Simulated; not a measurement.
Zn: field-gradient calculation

Zn (P6₃/mmc, 2 atoms in the cell), computed with DFT, PBE, PAW with the program's default frozen-core files, scalar-relativistic, no spin polarisation.

The structure derives from an entry of the Crystallography Open Database. Its volume is 0.97 times that of the source entry. It belongs to a series of runs on one base structure; here: volume scaled by 0.975, PAW files. Figures and captions count atoms from 1; the log counts them from 0 in places.

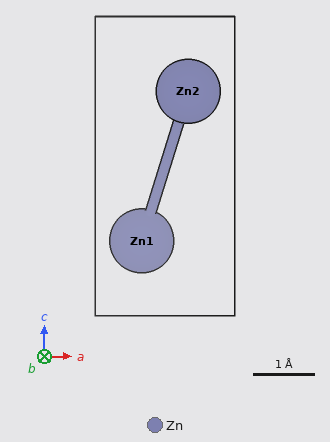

**Figure 1.** The structure (ball-and-stick view of the cell of the calculation, along the b axis; atoms are numbered from 1 in the order of the input). Near neighbours in the crystal (not all of them lie inside the picture): Zn has 12 Zn at 2.64 to 2.89 Å.

### Input
```yaml
crystal:
  lattice:
    - [2.6424037335, 0.0, 0.0]
    - [-1.3212018667, 2.2883887602, 0.0]
    - [0.0, 0.0, 4.905129127]
  atoms:
    - { symbol: Zn, position: [0.3333333333, 0.6666666667, 0.25] }
    - { symbol: Zn, position: [0.6666666667, 0.3333333333, 0.75] }
kpoints:
  mp_grid: { grid: [18, 18, 8] }
scf:
  occupations: { method: fermi_dirac, width: 0.03 }
hamiltonian:
  xc: pbe
  pseudopotentials: { kind: paw }
output:
  forces: true
  stress: true
  eigenvalues: true
  efg: { contact_densities: true }
  write_density: true
  write_potential: true
  elf: true
  volumetric_format: npy
```

Run on 1 thread of Arm Neoverse V1, 24 GiB of memory available, shared host.

Launched with:
```bash
dft run input.yaml --threads 1 --pin off --max-ram 3072MiB --backend cpu --events-out ev --progress --plain --runs-dir out
```

### What the program printed
```
Engine: dft, aarch64-unknown-linux-gnu
Pseudopotentials: kind: paw
Pseudopotential: Zn, paw, valence charge 12, recommended cutoff 420 eV (normal), Zn.paw
Functional definition: PBE
  parameter kappa = 0.804
  parameter beta = 0.06672455060314922
  exchange = pbe_x(kappa = kappa, mu = beta*pi^2/3)
  correlation = pbe_c(beta = beta)
Crystal: 2 atoms, lattice volume = 29.661 Å³
Basis set: ecut = 420 eV, 575 PW (Γ), exchange–correlation on 36×36×72 points (8 copies of the dense FFT grid, shifted against one another)
Bands: 16, of which v1, the nominal top of the filled ones, is band 12 counted from 1 (11 counted from 0)
Symmetry: 24 space group operations
Space group: P63/mmc (ITA 194), of the structure as read, at distance tolerance 3.1e-5 Å
k-points: 185 of 2592
Non-local potential: Zn, projectors of the file, l = 0: 2, l = 1: 2, l = 2: 3, l = 3: 1
PAW form: soft (Blöchl's): semilocal exchange-correlation on the pseudo side does not see the compensation charge
PAW one-centre angular grid: Zn, 590 points (default); XC on 64 Gauss nodes
Initial density: superposition of atomic densities (neutral atoms: chi_scale 0, normalization atom), corrected by the library's trained network
Initial wavefunctions: pseudopotential atomic-orbital guess
Functional: x = pbe(κ = 0.804, μ = 0.2195149727645171), c = pbe(β = 0.06672455060314922)
SCF iter   1: F=—  HF=-6638.057439 eV  |F-HF|=—  |Δ(HF+E_count)|=         —  Δρ=1.12e-3  dr2=2.56e-4  ethr=1.77e-3  ⟨swp⟩=5.3  Hψ=14661  notcnv=0
preconditioner: auto → none  [metal: Δε(μ)=0.021 eV  Ē_g=13.257 eV  σ=0.030 eV  W_gap=0.17  n_scr=4 (ndim 8)  ℏωp=33.4 eV  f_vac=0.000  D(μ)=0.49/eV (n_scr^D=2)  sad-step TF]
SCF iter   2: F=—  HF=-6638.057723 eV  |F-HF|=—  |Δ(HF+E_count)|=   2.84e-4  Δρ=7.14e-4  dr2=1.21e-4  ethr=1.07e-6  ⟨swp⟩=2.3  Hψ=6799  notcnv=0
SCF iter   3: F=—  HF=-6638.057735 eV  |F-HF|=—  |Δ(HF+E_count)|=   1.18e-5  Δρ=4.31e-4  dr2=2.86e-5  ethr=5.03e-7  ⟨swp⟩=2.0  Hψ=5183  notcnv=0
SCF iter   4: F=—  HF=-6638.057724 eV  |F-HF|=—  |Δ(HF+E_count)|=   1.10e-5  Δρ=1.07e-4  dr2=1.87e-6  ethr=1.19e-7  ⟨swp⟩=2.0  Hψ=4857  notcnv=0
iter 5 did not close the SCF: its close was put off for the readings that it lacked (scf_convergence_deferred on its scf_iter line)
SCF iter   5: F=-6638.057724 eV  HF=-6638.057724 eV  |F-HF|=2.61e-8  |Δ(HF+E_count)|=   5.66e-7  Δρ=1.36e-5  dr2=2.78e-8  ethr=7.81e-9  ⟨swp⟩=2.0  Hψ=4881  notcnv=0
SCF iter   6: F=-6638.057724 eV  HF=-6638.057724 eV  |F-HF|=1.14e-8  |Δ(HF+E_count)|=   1.68e-9  Δρ=7.60e-6  dr2=9.20e-9  ethr=1.16e-10  ⟨swp⟩=5.4  Hψ=18045  notcnv=0
SCF 1 converged in 6 iterations: F = -6638.057724 eV  dr2 = 9.20e-9
  greatest PAW one-centre occupation: 0.981 electrons in one spin orbital (limit 2), on the Zn atom at site 1 (counted from 0), in its partial waves of l = 2
SCF converged after 6 iterations
Free energy (F): -6638.057724 eV
Harris-Foulkes:  -6638.057724 eV  (|F-HF|=1.14e-8)
Internal energy: -6638.056249 eV  (E = F + TS)
E sigma→0 (E₀):  -6638.056986 eV
Entropy (-TS):   -0.001474 eV (-0.737 meV/atom)
Fermi energy:    11.590933 eV
--- Per-component energies (eV) ---
  E_band       = 105.158468
  E_kinetic    = 262.432456
  E_local      = -3040.434990  (includes V_loc(G=0)·N_el)
  E_nonlocal   = 1220.591993
  E_hartree    = 1275.423854
  E_xc         = -275.833491
  E_vxc        = -105.784668  (∫ρ·V_xc dr)
  E_paw        = -3649.042893  (= ΣΔE_a)
  E_vpaw       = -782.500170  (= ΣTr[D̂ρ^β])
  E_aug_tail   = -0.000766  (compensation charges beyond the density's cutoff)
  E_ewald      = -2431.192411
  E_smearing   = -0.001474  (= −TS)
  E_closure    = -0.000000  (closes the sum)
  Σ components = -6638.057724   (vs F -6638.057724, Δ=0.00e0)
--- Forces (eV/Å), atoms counted from 1 ---
  atom   1  Zn     0.00000000     0.00000000     0.00000000
  atom   2  Zn    -0.00000000    -0.00000000     0.00000000
  max |Σ_I F_I| component: 1.85e-17 eV/Å
--- Stress (GPa, compression-positive) ---
        1.375929       0.000000       0.000000
       -0.000000       1.375929       0.000000
        0.000000       0.000000       2.012610
  P = ⅓ Tr σ = 1.5882 GPa (15.882 kbar)
--- PAW observables at the nuclei: V_zz in 10²¹ V/m², potentials from the cell's mean, atoms counted from 1 ---
  atom   1  Zn V_zz =    +3.643058   η = 0.0000   by run symmetry: allowed
            electrostatic potential = -3946.735915 V   contact ρ = 166617.596098 e/Å³
  atom   2  Zn V_zz =    +3.643058   η = 0.0000   by run symmetry: allowed
            electrostatic potential = -3946.735915 V   contact ρ = 166617.596098 e/Å³
--- Band table (eV; the first three rows and the last of 185) ---
  k-point 0: bands = ["0.8254", "2.7271", "3.4691", "3.7098", "3.7098", "3.7626", "3.7626", "4.1074", "4.1074", "4.3260", "4.3260", "7.6674", "8.4206", "25.1897", "28.7784", "29.1103"]
  k-point 1: bands = ["0.9218", "2.7155", "3.4705", "3.7085", "3.7085", "3.7581", "3.7581", "4.1191", "4.1191", "4.3202", "4.3202", "6.4813", "9.8178", "23.5838", "29.2070", "29.2070"]
  k-point 2: bands = ["1.2035", "2.6638", "3.4832", "3.7068", "3.7068", "3.7462", "3.7462", "4.1503", "4.1503", "4.3028", "4.3028", "5.2271", "11.7211", "21.0480", "29.4894", "29.4894"]
  k-point 184: bands = ["3.4314", "3.4314", "3.5463", "3.5463", "3.7320", "3.7320", "3.9245", "3.9245", "4.3175", "4.3175", "12.3686", "12.3686", "13.2495", "13.2495", "13.6772", "13.6772"]
```

### File rho_z.tsv
```
# z_ang	rho[e/angstrom^3]
# format = dft-planar-average/11
# lattice	2.642403733	-0.000000000	0.000000000
# lattice	-1.321201867	2.288388760	0.000000000
# lattice	0.000000000	0.000000000	4.905129127
# sites	2
# site	30	0.000000000	1.525592507	1.226282282
# site	30	1.321201867	0.762796253	3.678846845
0.000000	1.511467e-1
0.136254	1.581637e-1
0.272507	1.817610e-1
0.408761	2.298376e-1
0.545014	3.155699e-1
0.681268	4.750119e-1
0.817522	8.110397e-1
0.953775	1.450194e0
1.090029	2.257254e0
1.226282	2.655982e0
1.362536	2.257254e0
1.498789	1.450194e0
1.635043	8.110397e-1
1.771297	4.750119e-1
1.907550	3.155699e-1
2.043804	2.298376e-1
2.180057	1.817610e-1
2.316311	1.581637e-1
2.452565	1.511467e-1
2.588818	1.581637e-1
2.725072	1.817610e-1
2.861325	2.298376e-1
2.997579	3.155699e-1
3.133832	4.750119e-1
3.270086	8.110397e-1
3.406340	1.450194e0
3.542593	2.257254e0
3.678847	2.655982e0
3.815100	2.257254e0
3.951354	1.450194e0
4.087608	8.110397e-1
4.223861	4.750119e-1
4.360115	3.155699e-1
4.496368	2.298376e-1
4.632622	1.817610e-1
4.768876	1.581637e-1
```

### File v_z.tsv
```
# z_ang	v_es[eV]	v_tot[eV]
# format = dft-planar-average/11
# xc	pbe
# density_cutoff_ev	1680
# datasets	Zn=:simpson_from_first_knot:soft
# lattice	2.642403733	-0.000000000	0.000000000
# lattice	-1.321201867	2.288388760	0.000000000
# lattice	0.000000000	0.000000000	4.905129127
# sites	2
# site	30	0.000000000	1.525592507	1.226282282
# site	30	1.321201867	0.762796253	3.678846845
0.000000	1.194841e1	3.209598e0
0.136254	1.175384e1	2.967674e0
0.272507	1.092672e1	1.889989e0
0.408761	9.007079e0	-5.410998e-1
0.545014	6.264880e0	-4.131917e0
0.681268	3.349673e0	-8.247421e0
0.817522	6.373231e-1	-1.222469e1
0.953775	-1.602046e0	-1.550231e1
1.090029	-3.079919e0	-1.763856e1
1.226282	-3.591619e0	-1.837537e1
1.362536	-3.079919e0	-1.763856e1
1.498789	-1.602046e0	-1.550231e1
1.635043	6.373231e-1	-1.222469e1
1.771297	3.349673e0	-8.247421e0
1.907550	6.264880e0	-4.131917e0
2.043804	9.007079e0	-5.410998e-1
2.180057	1.092672e1	1.889989e0
2.316311	1.175384e1	2.967674e0
2.452565	1.194841e1	3.209598e0
2.588818	1.175384e1	2.967674e0
2.725072	1.092672e1	1.889989e0
2.861325	9.007079e0	-5.410998e-1
2.997579	6.264880e0	-4.131917e0
3.133832	3.349673e0	-8.247421e0
3.270086	6.373231e-1	-1.222469e1
3.406340	-1.602046e0	-1.550231e1
3.542593	-3.079919e0	-1.763856e1
3.678847	-3.591619e0	-1.837537e1
3.815100	-3.079919e0	-1.763856e1
3.951354	-1.602046e0	-1.550231e1
4.087608	6.373231e-1	-1.222469e1
4.223861	3.349673e0	-8.247421e0
4.360115	6.264880e0	-4.131917e0
4.496368	9.007079e0	-5.410998e-1
4.632622	1.092672e1	1.889989e0
4.768876	1.175384e1	2.967674e0
```

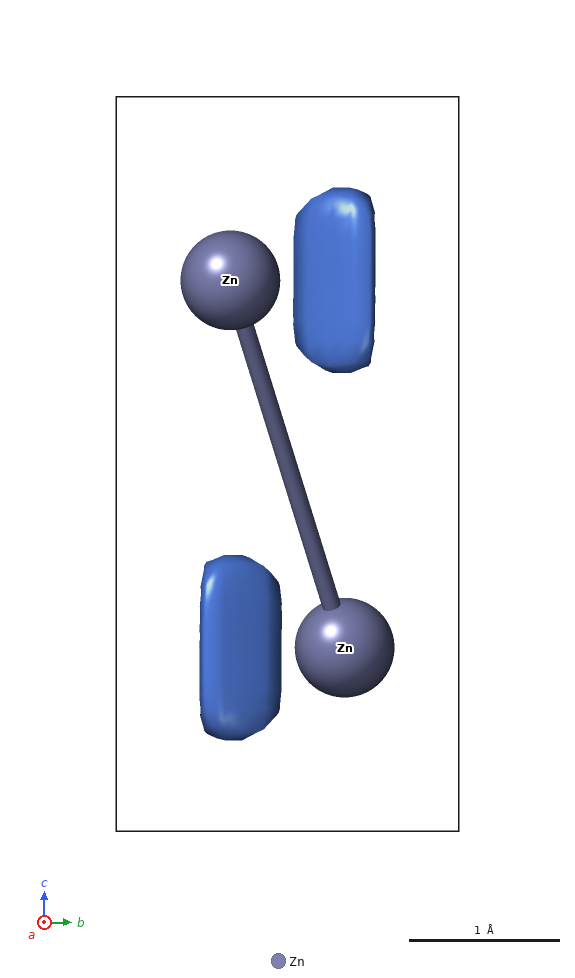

**Figure 2.** Isosurface of the electron localisation function at 0.4 (blue), seen along the a axis. Core shells and regions of very low density are left out. Sticks mark near contacts. The outline is the cell set on symmetry axes. Along the contacts the grid gives the following. Zn–Zn (2.89 Å): the ELF is about 0.25 at the midpoint; no localised pair between them. Core electrons are frozen (PAW), so the fields are smoothed inside the atomic spheres.

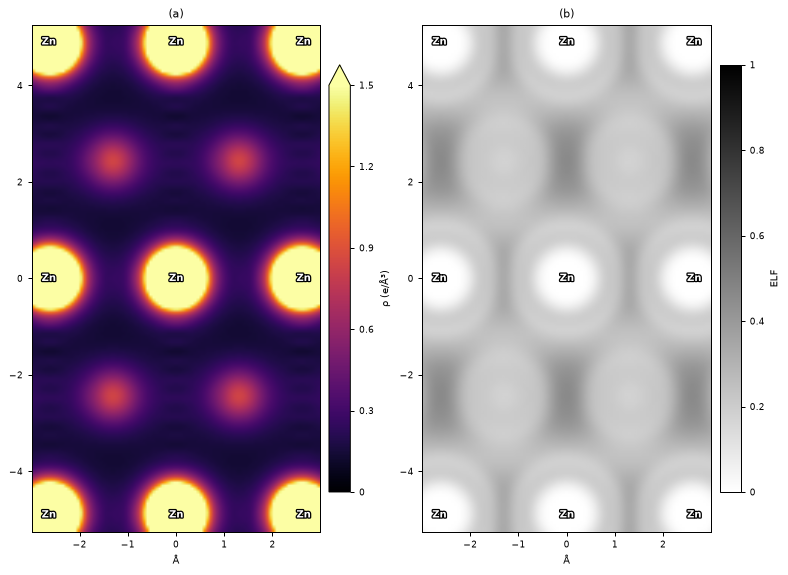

**Figure 3.** (a) valence pseudo-density; (b) electron localisation function on the (100) plane of the conventional cell. The section cuts through Zn sites. Away from the nuclei the density in this plane falls to 0.13 e/Å³ at its lowest.

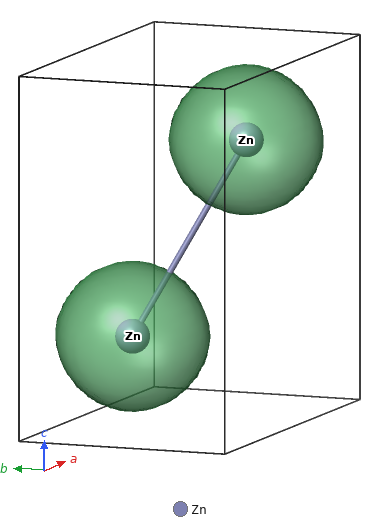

**Figure 4.** Isosurface of the valence charge density (pseudo) at 0.4 e/Å³ (green), seen at an oblique angle. Sticks mark near contacts. The outline is the cell set on symmetry axes. At this value the density breaks into separate islands; it holds about 80 % of the electrons treated as valence. It is pinched off along the Zn–Zn (2.64 Å) and Zn–Zn (2.89 Å) contacts. On the grid the lowest density along these lines, outside the cores, is 0.25 e/Å³ (Zn–Zn, 2.64 Å) and 0.17 e/Å³ (Zn–Zn, 2.89 Å).

### Results in brief

| quantity | value |
| --- | --- |
| outcome | converged |
| space group (tolerance 0.01 Å) | P6₃/mmc (194) |
| electrons treated | 24 |
| free energy | −6638.0577 eV |
| Fermi energy | 11.591 eV |
| pressure | 1.59 GPa |
| field gradient V_zz (10²¹ V/m²) | Zn 3.64, Zn 3.64 |
| largest force (length of the vector) | under 0.001 eV/Å |
| wall time | 7.2 s |
| peak memory | 0.38 GiB |
